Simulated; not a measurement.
# Neighbours in Rb₂TeI₆, shell by shell

Rb₂TeI₆ in the tetragonal space group P4/mnc, with a = 7.886 Å and c = 12.121 Å. This is the relaxed structure, by PBEsol.

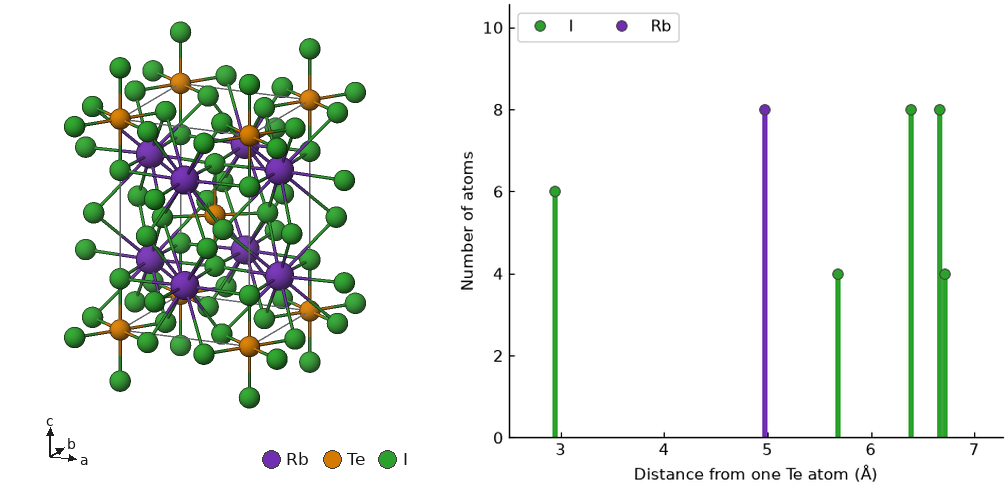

Counting outward from one Te, the atoms come in shells: 6 I at 2.94 Å, 8 Rb at 4.97 Å, 4 I at 5.68 Å and 8 I at 6.39 Å. A pair distribution function has its peaks at these distances, each broadened by the atoms' motion.

| distance (Å) | element | atoms |
| --- | --- | --- |
| 2.941 | I | 6 |
| 4.973 | Rb | 8 |
| 5.682 | I | 4 |
| 6.389 | I | 8 |
| 6.657 | I | 8 |
| 6.714 | I | 4 |

The structure is taken as given: this run doesn't tell whether it is the form that the compound takes at room conditions.

Measured cost: 2.7 min on 4 threads of Arm Neoverse V1, shared host (cell relaxation, PBEsol, Rb2TeI6, 18 atoms, k-mesh 4×4×3, cutoff 420 eV).
